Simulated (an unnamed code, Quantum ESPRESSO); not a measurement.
**Equation of state of tetragonal ZrO2**

How stiff is tetragonal ZrO2 under hydrostatic load? Each row relaxes cell and atoms at a set pressure. The symmetry of the cell is held, so distortions that would lower it, which this phase may prefer, aren't tested. The phase is followed to these pressures whether or not it stays the stable one.

Calculated with Quantum ESPRESSO 7.5, PBEsol, GBRV 1.5 ultrasoft potentials, cutoff 680 eV, Fermi–Dirac smearing 0.02 eV, k-mesh 8×8×6, no spin polarisation, no spin-orbit coupling.

Reference cell, relaxed at zero pressure with PBEsol (P4_2/nmc): a = 3.5839 Å, b = 3.5839 Å, c = 5.1760 Å, α = 90.00°, β = 90.00°, γ = 90.00°.

```csv
atom,x,y,z
Zr,0.0000,0.0000,0.0000
Zr,0.5000,0.5000,0.5000
O,0.0000,0.5000,0.2016
O,0.0000,0.5000,0.7016
O,0.5000,0.0000,0.2984
O,0.5000,0.0000,0.7984
```

| V (Å³/atom) | V/V0 | P (GPa) | E − E0 (meV/atom) |
| --- | --- | --- | --- |
| 11.3416 | 1.0236 | −4.012 | 2.9 |
| 10.8058 | 0.9752 | 5.004 | 4.6 |
| 10.5694 | 0.9539 | 10.005 | 16.1 |
| 10.3615 | 0.9351 | 15.002 | 32.6 |
| 9.8529 | 0.8892 | 29.959 | 103.8 |

V0 = 11.0802 Å³ an atom, where the residual pressure P0 is +0.015 GPa. **Question.** Fit the Birch–Murnaghan law and give the pressure and the energy at V = 10.1755 Å³ an atom, a row left out above.

With the Eulerian strain f = ½[(V0/V)^(2/3) − 1] and F = (P − P0)/[3f(1 + 2f)^(5/2)], the third-order law is the line F = B0 + (3/2) B0 (B′ − 4) f.

| f | F (GPa) |
| --- | --- |
| 0.04070 | 201.64 |
| 0.02286 | 195.41 |
| 0.01598 | 192.59 |
| 0.00843 | 189.22 |
| −0.00771 | 180.94 |

A straight line through the 5 rows: the means are 0.01605 for f and 191.96 for F, Σ(Δx)² = 0.001277 and ΣΔxΔy = 0.5448, so the slope is 0.5448/0.001277 = 426.74 and the intercept 191.96 − (426.74)(0.01605) = 185.11.

Hence B0 = 185.1 GPa and B′ = 4 + (426.7)/(1.5 × 185.1) = 5.54. For the withheld volume f = 0.02921, F = 197.58 GPa and P = 19.97 GPa. The run itself gives 20.00 GPa, so the estimate misses by 0.03 GPa; the fitted rows themselves lie up to 0.12 GPa off the law.

Integrating the same law gives E − E0 = (9/2) B0 V0 f²[1 + (B′ − 4) f] + P0(V0 − V), with 1 GPa Å³ = 6.2415 meV: 51.5 meV an atom. The run itself gives 53.2 meV, so the estimate misses by 1.7 meV; the fitted rows themselves lie up to 2.3 meV off the law.

The same fit over all rows at other levels or in other programs gives B0 = 184 GPa with PBEsol (unnamed code) and 185 GPa with PBEsol (Quantum ESPRESSO, PseudoDojo).

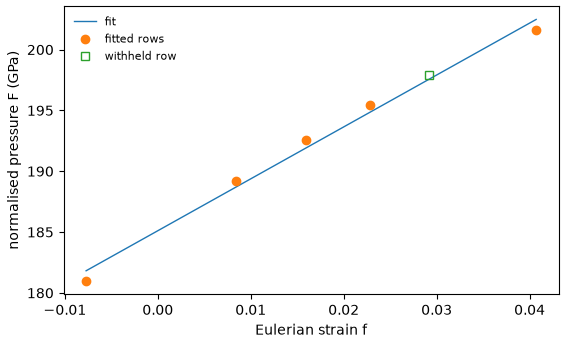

The fitted law, the rows behind it and the withheld row.

Measured cost of this study's runs, whether or not they are used above (PBEsol, ZrO2, 6 atoms, k-mesh 8×8×6), on shared hosts:

| program | run | cutoff | hardware | runs | wall time |
| --- | --- | --- | --- | --- | --- |
| unnamed code | cell relaxation | 600 eV | 4 threads of Arm Neoverse V1 | 1 | 20 s |
| unnamed code | cell relaxation and bands | 600 eV | 4 threads of Arm Neoverse V1 | 7 | 12 to 29 s each |

[Logs are printed without paths, hosts, clocks, repeated set-up lines and the standing remarks that a program may print on its own settings, such as how far it seeks lower states.]
